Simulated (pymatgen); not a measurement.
# From powder lines to a crystal structure

Aluminium, with a density of 2.70 g/cm³, gives this powder pattern with Cu Kα radiation (1.5418 Å). What is its structure?

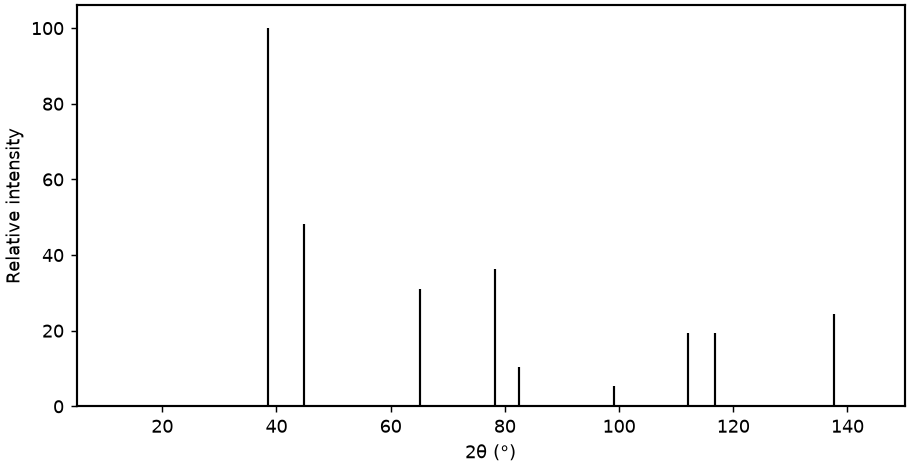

## Solution

1. With Cu Kα radiation (1.5418 Å) the first seven lines stand at 2θ = 38.51°, 44.76°, 65.16°, 78.30°, 82.52°, 99.19° and 112.16°. Their sin² θ stand to each other as 3, 4, 8, 11, 12, 16 and 19, sums of three squares. Only lines with all indices odd or all even occur, so the lattice is face-centred cubic, with a = 4.049 Å.
2. An atom weighs 27.0 g/mol. With the density of 2.70 g/cm³ the cell holds ρa³N_A/M = 4.00 of them, so four.
3. Four atoms a cell is one on each lattice point, so nothing is left to place.

Aluminium is face-centred cubic, space group Fm3̄m, a = 4.050 Å. Each atom has twelve neighbours at a/√2 = 2.86 Å. (The pattern is a simulation.)

Measured cost: 3.1 s on 1 thread of Arm Neoverse N1, shared host (pymatgen, X-ray powder pattern, Al).
